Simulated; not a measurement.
Molecular dynamics, with input and output: C2H5FSe (part 1 of 2)

The run: molecular dynamics of C2H5FSe, SMILES C[Se]CF. Method and program: UKS BLYP/6-31G*.

The geometry comes from this level: PBE0-D4/def2-TZVP. Figures and captions count atoms from 1; the log counts them from 0 in places.

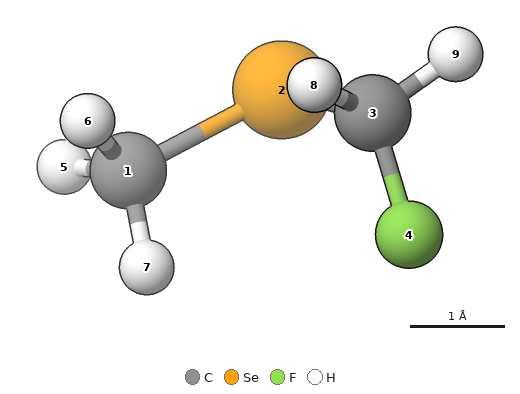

Fig. 1: The starting structure (ball-and-stick view, seen at a tilt; atoms are numbered from 1 in the order of the input).

**The input**
```yaml
crystal:
  periodic: [false, false, false]
  atoms:
    - {symbol: C, position_ang: [-0.449175, 0.858768, -1.079988]}
    - {symbol: Se, position_ang: [1.233447, 0.395746, -0.226751]}
    - {symbol: C, position_ang: [0.505323, -0.810399, 1.091153]}
    - {symbol: F, position_ang: [0.093016, -2.007165, 0.552529]}
    - {symbol: H, position_ang: [-0.213152, 1.549487, -1.888338]}
    - {symbol: H, position_ang: [-1.112425, 1.348040, -0.367920]}
    - {symbol: H, position_ang: [-0.914147, -0.034900, -1.490948]}
    - {symbol: H, position_ang: [-0.353048, -0.343421, 1.577447]}
    - {symbol: H, position_ang: [1.298661, -1.002456, 1.815715]}
basis:
  gaussian: {orbitals: "6-31G*"}
magnetization: {spin_polarized: true, initial_magnetization: 0}
hamiltonian: {xc: {name: BLYP}}
md: {timestep: 0.5 fs, n_steps: 30, ensemble: nvt_nose_hoover, temperature: 700, initial_velocities: maxwell_boltzmann, seed: 303}
```

Run on 4 threads of Arm Neoverse V1, 23 GiB of memory available, shared host.

Launched with:
```bash
dft run in.yaml --threads 4 --pin off --events-out ev --progress --plain --max-ram 10444MiB
```

**The program's output**
```
Functional definition: BLYP
  name "BLYP"
  cite "Becke, Phys. Rev. A 38, 3098 (1988) doi:10.1103/PhysRevA.38.3098"
  cite "Lee, Yang & Parr, Phys. Rev. B 37, 785 (1988) doi:10.1103/PhysRevB.37.785"
  parameter beta = 0.0042
  parameter a = 0.04918
  parameter b = 0.132
  parameter c = 0.2533
  parameter d = 0.349
  exchange = b88_x(beta = beta)
  correlation = lyp_c(a = a, b = b, c = c, d = d)
1054 factors; their error is unknown
mean field evaluation 1: about -70206.1314 eV, gradient 3.9e1 eV
mean field evaluation 2: about -70194.7293 eV, gradient 5.9e1 eV
mean field evaluation 4: about -70213.0266 eV, gradient 2.7e0 eV
mean field evaluation 8: about -70212.9769 eV, gradient 2.4e-1 eV
mean field evaluation 16: about -70212.9770 eV, gradient 5.0e-5 eV
mean field -70212.97703634 eV, -2580.2793140204 hartree, gradient 5.0e-5 eV, S^2 0.000000; 0 other end points of the search recorded, 0 dependent functions left out
the calculation of the forces begins
reference -70212.97728608 eV, -2580.2793231981 hartree; 30, 30 occupied and 60, 60 virtual orbitals, 1054 factors
md step     0: t =     0.00 fs  T =   700.0 K  F+E_penalty+E_count = -70212.97703634 eV  E_kin = 0.633374 eV  conserved = -70212.34366235 eV  (29 SCF iters)
these checks for a lower state are left out or cut short: starts, cluster_reference, orbital_swaps, neighbouring_geometries, increment
1054 factors; their error is unknown
mean field -70212.96561853 eV, -2580.2788944235 hartree, gradient 1.7e-5 eV, S^2 0.000000; 0 other end points of the search recorded, 0 dependent functions left out
the calculation of the forces begins
reference -70212.96586888 eV, -2580.2789036237 hartree; 30, 30 occupied and 60, 60 virtual orbitals, 1054 factors
md step     1: t =     0.50 fs  T =   688.1 K  F+E_penalty+E_count = -70212.96561853 eV  E_kin = 0.622587 eV  conserved = -70212.34303207 eV  (31 SCF iters)
[... from here on the SCF iterations and repeated set-up lines of each step are left out, up to the last step ...]
md step     2: t =     1.00 fs  T =   645.4 K  F+E_penalty+E_count = -70212.92598882 eV  E_kin = 0.583981 eV  conserved = -70212.34200823 eV  (30 SCF iters)
md step     3: t =     1.50 fs  T =   588.1 K  F+E_penalty+E_count = -70212.87309331 eV  E_kin = 0.532094 eV  conserved = -70212.34100312 eV  (30 SCF iters)
md step     4: t =     2.00 fs  T =   532.5 K  F+E_penalty+E_count = -70212.82210684 eV  E_kin = 0.481818 eV  conserved = -70212.34029917 eV  (30 SCF iters)
md step     5: t =     2.50 fs  T =   490.7 K  F+E_penalty+E_count = -70212.78393687 eV  E_kin = 0.443957 eV  conserved = -70212.34000175 eV  (30 SCF iters)
md step     6: t =     3.00 fs  T =   467.9 K  F+E_penalty+E_count = -70212.76340839 eV  E_kin = 0.423393 eV  conserved = -70212.34005407 eV  (31 SCF iters)
md step     7: t =     3.50 fs  T =   463.8 K  F+E_penalty+E_count = -70212.75994307 eV  E_kin = 0.419694 eV  conserved = -70212.34031184 eV  (30 SCF iters)
md step     8: t =     4.00 fs  T =   474.2 K  F+E_penalty+E_count = -70212.76963032 eV  E_kin = 0.429082 eV  conserved = -70212.34064267 eV  (30 SCF iters)
md step     9: t =     4.50 fs  T =   493.3 K  F+E_penalty+E_count = -70212.78723497 eV  E_kin = 0.446379 eV  conserved = -70212.34098856 eV  (30 SCF iters)
md step    10: t =     5.00 fs  T =   515.0 K  F+E_penalty+E_count = -70212.80718879 eV  E_kin = 0.466004 eV  conserved = -70212.34136498 eV  (31 SCF iters)
md step    11: t =     5.50 fs  T =   532.7 K  F+E_penalty+E_count = -70212.82355576 eV  E_kin = 0.481988 eV  conserved = -70212.34180396 eV  (31 SCF iters)
md step    12: t =     6.00 fs  T =   539.1 K  F+E_penalty+E_count = -70212.82979224 eV  E_kin = 0.487820 eV  conserved = -70212.34227092 eV  (32 SCF iters)
md step    13: t =     6.50 fs  T =   527.5 K  F+E_penalty+E_count = -70212.81951224 eV  E_kin = 0.477286 eV  conserved = -70212.34259283 eV  (31 SCF iters)
md step    14: t =     7.00 fs  T =   494.2 K  F+E_penalty+E_count = -70212.78922986 eV  E_kin = 0.447200 eV  conserved = -70212.34246688 eV  (31 SCF iters)
md step    15: t =     7.50 fs  T =   443.9 K  F+E_penalty+E_count = -70212.74274356 eV  E_kin = 0.401606 eV  conserved = -70212.34164600 eV  (32 SCF iters)
md step    16: t =     8.00 fs  T =   391.8 K  F+E_penalty+E_count = -70212.69421689 eV  E_kin = 0.354499 eV  conserved = -70212.34029752 eV  (31 SCF iters)
md step    17: t =     8.50 fs  T =   360.7 K  F+E_penalty+E_count = -70212.66490775 eV  E_kin = 0.326367 eV  conserved = -70212.33919122 eV  (32 SCF iters)
md step    18: t =     9.00 fs  T =   368.0 K  F+E_penalty+E_count = -70212.67151322 eV  E_kin = 0.333017 eV  conserved = -70212.33922339 eV  (30 SCF iters)
md step    19: t =     9.50 fs  T =   412.9 K  F+E_penalty+E_count = -70212.71334347 eV  E_kin = 0.373632 eV  conserved = -70212.34052882 eV  (31 SCF iters)
md step    20: t =    10.00 fs  T =   474.4 K  F+E_penalty+E_count = -70212.77057179 eV  E_kin = 0.429229 eV  conserved = -70212.34227114 eV  (32 SCF iters)
md step    21: t =    10.50 fs  T =   523.8 K  F+E_penalty+E_count = -70212.81633089 eV  E_kin = 0.473971 eV  conserved = -70212.34342105 eV  (32 SCF iters)
md step    22: t =    11.00 fs  T =   541.2 K  F+E_penalty+E_count = -70212.83197743 eV  E_kin = 0.489662 eV  conserved = -70212.34352425 eV  (32 SCF iters)
md step    23: t =    11.50 fs  T =   522.8 K  F+E_penalty+E_count = -70212.81443530 eV  E_kin = 0.473025 eV  conserved = -70212.34277189 eV  (32 SCF iters)
md step    24: t =    12.00 fs  T =   479.4 K  F+E_penalty+E_count = -70212.77391097 eV  E_kin = 0.433756 eV  conserved = -70212.34166635 eV  (32 SCF iters)
md step    25: t =    12.50 fs  T =   428.3 K  F+E_penalty+E_count = -70212.72655760 eV  E_kin = 0.387517 eV  conserved = -70212.34069424 eV  (32 SCF iters)
md step    26: t =    13.00 fs  T =   385.3 K  F+E_penalty+E_count = -70212.68700432 eV  E_kin = 0.348647 eV  conserved = -70212.34014577 eV  (32 SCF iters)
md step    27: t =    13.50 fs  T =   359.8 K  F+E_penalty+E_count = -70212.66373495 eV  E_kin = 0.325599 eV  conserved = -70212.34005559 eV  (33 SCF iters)
md step    28: t =    14.00 fs  T =   353.8 K  F+E_penalty+E_count = -70212.65831833 eV  E_kin = 0.320105 eV  conserved = -70212.34026639 eV  (32 SCF iters)
md step    29: t =    14.50 fs  T =   363.8 K  F+E_penalty+E_count = -70212.66759165 eV  E_kin = 0.329216 eV  conserved = -70212.34057104 eV  (32 SCF iters)
these checks for a lower state are left out or cut short: starts, cluster_reference, orbital_swaps, neighbouring_geometries, increment
1054 factors; their error is unknown
mean field -70212.68672733 eV, -2580.2686453611 hartree, gradient 2.2e-5 eV, S^2 0.000000; 0 other end points of the search recorded, 0 dependent functions left out
the calculation of the forces begins
reference -70212.68698361 eV, -2580.2686547793 hartree; 30, 30 occupied and 60, 60 virtual orbitals, 1054 factors
1054 factors; their error is unknown
mean field evaluation 256: about -70212.6867 eV, gradient 5.2e-2 eV
mean field -70212.68672733 eV, -2580.2686453611 hartree, gradient 2.2e-5 eV, S^2 0.000000; 1 other end points of the search recorded, 0 dependent functions left out
the calculation of the forces begins
reference -70212.68698361 eV, -2580.2686547793 hartree; 30, 30 occupied and 60, 60 virtual orbitals, 1054 factors
md step    30: t =    15.00 fs  T =   384.9 K  F+E_penalty+E_count = -70212.68672733 eV  E_kin = 0.348245 eV  conserved = -70212.34083443 eV  (32 SCF iters)
```

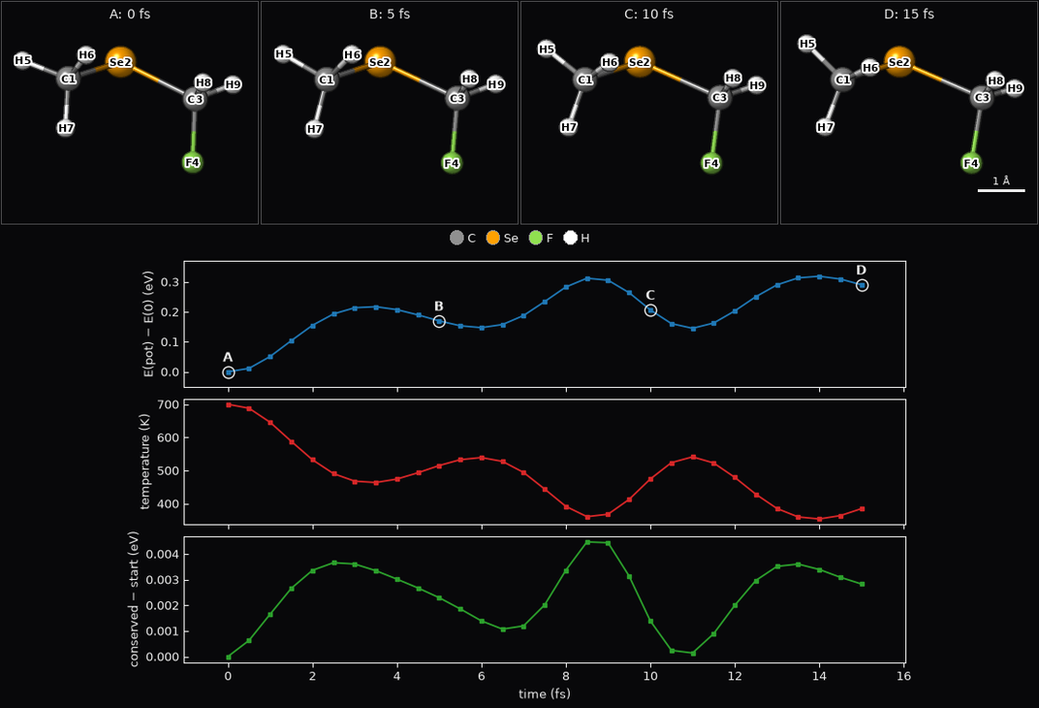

Fig. 2: Frames of the molecular dynamics (ball-and-stick, seen at a tilt) above the curves, on which the letters mark them. The trajectory kept here has 31 frames over 15 fs. The temperature starts at 700 K, ranges from 354 to 700 K and averages 425 K over the second half. The potential energy ends 0.290 eV above its first value. The conserved quantity stays within 0.0045 eV. After an unweighted best fit of the last frame on the first, the root-mean-square displacement is 0.24 Å, and H7 has moved furthest (0.41 Å).

```
Total energy: -70212.68698361 eV, -2580.2686547793 hartree
Atom 0 at    -0.441279     0.870953    -1.188624 Å, force    -2.009374     1.129984     2.310550 eV/Å
Atom 1 at     1.226412     0.402266    -0.232850 Å, force     0.456088    -0.292026     0.590495 eV/Å
Atom 2 at     0.580624    -0.864444     1.240306 Å, force    -0.616651    -0.488826    -2.173932 eV/Å
Atom 3 at     0.057911    -2.007161     0.547232 Å, force     0.249013     0.499718     0.894342 eV/Å
Atom 4 at    -0.178053     1.846898    -1.646203 Å, force    -0.307930    -0.416471    -0.150977 eV/Å
Atom 5 at    -1.288314     1.094825    -0.350970 Å, force     1.680693    -0.404141    -1.816119 eV/Å
Atom 6 at    -0.850700     0.135073    -1.887576 Å, force     0.308475    -0.118823    -0.133152 eV/Å
Atom 7 at    -0.231663    -0.427095     1.832192 Å, force     0.074567     0.093215     0.152025 eV/Å
Atom 8 at     1.476044    -1.145002     1.793368 Å, force     0.165120    -0.002631     0.326768 eV/Å
Dipole moment:    -0.190110     0.199836     0.156974 e Å
```

**Trajectory as extended XYZ (Å, eV, eV/Å), 31 frames, from step=0 to step=30**
```
9
Properties=species:S:1:pos:R:3:forces:R:3 step=0 time_fs=0.0 energy=-70212.97704 temperature=700.0
C    -0.4492    0.8588   -1.0800   -0.3964   0.1084  -0.2231
Se    1.2334    0.3957   -0.2268    1.1819   0.4245  -0.2283
C     0.5053   -0.8104    1.0912   -0.0888  -0.0617   0.5056
F     0.0930   -2.0072    0.5525   -0.3093  -0.8290  -0.3965
H    -0.2132    1.5495   -1.8883    0.0360   0.2210  -0.2626
H    -1.1124    1.3480   -0.3679   -0.2580   0.1624   0.1925
H    -0.9141   -0.0349   -1.4909   -0.1887  -0.2694  -0.1294
H    -0.3530   -0.3434    1.5774   -0.2519   0.2156   0.2410
H     1.2987   -1.0025    1.8157    0.2751   0.0281   0.3008
9
Properties=species:S:1:pos:R:3:forces:R:3 step=1 time_fs=0.5 energy=-70212.96562 temperature=688.1
C    -0.4470    0.8558   -1.0848   -0.6917   0.8946   0.5101
Se    1.2327    0.3960   -0.2270    1.2061   0.3439  -0.1962
C     0.5086   -0.8116    1.0965   -0.1751  -0.0834   0.2495
F     0.0919   -2.0073    0.5516   -0.2864  -0.7333  -0.3194
H    -0.2065    1.5594   -1.8824    0.0135   0.2335  -0.2022
H    -1.1170    1.3523   -0.3402    0.2070  -0.2462  -0.4679
H    -0.9103   -0.0175   -1.5104   -0.3692  -0.6185  -0.2288
H    -0.3406   -0.3446    1.5912   -0.3840   0.2531   0.2441
H     1.2963   -1.0030    1.8171    0.4799  -0.0437   0.4107
9
Properties=species:S:1:pos:R:3:forces:R:3 step=2 time_fs=1.0 energy=-70212.92599 temperature=645.4
C    -0.4449    0.8531   -1.0894   -0.8838   1.5635   1.1081
Se    1.2320    0.3963   -0.2273    1.2238   0.2648  -0.1640
C     0.5118   -0.8128    1.1019   -0.2642  -0.0973   0.0331
F     0.0907   -2.0076    0.5507   -0.2607  -0.6312  -0.2370
H    -0.1998    1.5699   -1.8769   -0.0153   0.2205  -0.1211
H    -1.1210    1.3559   -0.3136    0.5577  -0.5702  -1.0241
H    -0.9073   -0.0016   -1.5304   -0.5270  -0.9117  -0.3173
H    -0.3291   -0.3452    1.6055   -0.4826   0.2713   0.2302
H     1.2950   -1.0036    1.8195    0.6520  -0.1097   0.4921
9
Properties=species:S:1:pos:R:3:forces:R:3 step=3 time_fs=1.5 energy=-70212.87309 temperature=588.1
C    -0.4431    0.8507   -1.0939   -1.0040   2.0725   1.5437
Se    1.2313    0.3966   -0.2275    1.2361   0.1879  -0.1314
C     0.5150   -0.8141    1.1074   -0.3452  -0.1039  -0.1246
F     0.0895   -2.0079    0.5498   -0.2322  -0.5242  -0.1507
H    -0.1932    1.5810   -1.8717   -0.0489   0.1843  -0.0272
H    -1.1237    1.3581   -0.2894    0.7987  -0.8097  -1.4644
H    -0.9055    0.0121   -1.5511   -0.6374  -1.1087  -0.3726
H    -0.3187   -0.3452    1.6204   -0.5404   0.2664   0.1959
H     1.2953   -1.0045    1.8231    0.7734  -0.1646   0.5312
9
Properties=species:S:1:pos:R:3:forces:R:3 step=4 time_fs=2.0 energy=-70212.82211 temperature=532.5
C    -0.4414    0.8487   -1.0980   -1.0917   2.3980   1.8093
Se    1.2306    0.3969   -0.2278    1.2447   0.1138  -0.0982
C     0.5181   -0.8154    1.1127   -0.4078  -0.1045  -0.2108
F     0.0882   -2.0083    0.5488   -0.2015  -0.4141  -0.0616
H    -0.1867    1.5924   -1.8666   -0.0856   0.1294   0.0712
H    -1.1245    1.3585   -0.2688    0.9461  -0.9743  -1.7944
H    -0.9053    0.0232   -1.5727   -0.6803  -1.1811  -0.3739
H    -0.3096   -0.3445    1.6357   -0.5549   0.2370   0.1403
H     1.2975   -1.0058    1.8279    0.8311  -0.2042   0.5181
9
Properties=species:S:1:pos:R:3:forces:R:3 step=5 time_fs=2.5 energy=-70212.78394 temperature=490.7
C    -0.4399    0.8471   -1.1018   -1.1766   2.5384   1.9113
Se    1.2300    0.3973   -0.2281    1.2511   0.0427  -0.0642
C     0.5211   -0.8166    1.1181   -0.4445  -0.1014  -0.2223
F     0.0870   -2.0088    0.5478   -0.1691  -0.3027   0.0289
H    -0.1804    1.6042   -1.8613   -0.1231   0.0616   0.1656
H    -1.1231    1.3565   -0.2524    1.0175  -1.0756  -2.0253
H    -0.9067    0.0314   -1.5953   -0.6470  -1.1215  -0.3087
H    -0.3018   -0.3432    1.6514   -0.5281   0.1845   0.0647
H     1.3016   -1.0076    1.8340    0.8199  -0.2260   0.4499
9
Properties=species:S:1:pos:R:3:forces:R:3 step=6 time_fs=3.0 energy=-70212.76341 temperature=467.9
C    -0.4387    0.8461   -1.1052   -1.2705   2.5128   1.8672
Se    1.2295    0.3976   -0.2283    1.2566  -0.0251  -0.0294
C     0.5240   -0.8180    1.1234   -0.4522  -0.0971  -0.1664
F     0.0857   -2.0092    0.5469   -0.1353  -0.1916   0.1196
H    -0.1744    1.6162   -1.8556   -0.1596  -0.0127   0.2489
H    -1.1192    1.3519   -0.2409    1.0266  -1.1233  -2.1674
H    -0.9097    0.0370   -1.6185   -0.5422  -0.9457  -0.1772
H    -0.2953   -0.3415    1.6672   -0.4665   0.1130  -0.0267
H     1.3077   -1.0099    1.8412    0.7432  -0.2302   0.3313
9
Properties=species:S:1:pos:R:3:forces:R:3 step=7 time_fs=3.5 energy=-70212.75994 temperature=463.8
C    -0.4378    0.8456   -1.1082   -1.3671   2.3549   1.7015
Se    1.2289    0.3979   -0.2286    1.2617  -0.0893   0.0062
C     0.5269   -0.8193    1.1287   -0.4327  -0.0936  -0.0591
F     0.0844   -2.0098    0.5459   -0.1007  -0.0826   0.2093
H    -0.1687    1.6281   -1.8493   -0.1931  -0.0870   0.3153
H    -1.1128    1.3446   -0.2346    0.9814  -1.1239  -2.2264
H    -0.9139    0.0403   -1.6422   -0.3827  -0.6876   0.0074
H    -0.2899   -0.3396    1.6829   -0.3793   0.0280  -0.1280
H     1.3156   -1.0128    1.8491    0.6126  -0.2188   0.1740
9
Properties=species:S:1:pos:R:3:forces:R:3 step=8 time_fs=4.0 energy=-70212.76963 temperature=474.2
C    -0.4371    0.8456   -1.1109   -1.4469   2.1022   1.4393
Se    1.2284    0.3982   -0.2289    1.2665  -0.1496   0.0423
C     0.5296   -0.8206    1.1339   -0.3914  -0.0929   0.0780
F     0.0831   -2.0103    0.5450   -0.0657   0.0229   0.2969
H    -0.1636    1.6397   -1.8422   -0.2219  -0.1557   0.3610
H    -1.1041    1.3347   -0.2336    0.8837  -1.0796  -2.2017
H    -0.9191    0.0419   -1.6659   -0.1913  -0.3882   0.2232
H    -0.2855   -0.3375    1.6984   -0.2774  -0.0637  -0.2324
H     1.3250   -1.0162    1.8575    0.4444  -0.1954  -0.0066
```

The run behind this (9 atoms in its input) took 47 s of wall time on 4 threads of Arm Neoverse V1. The machine was shared, and the program was a development build.
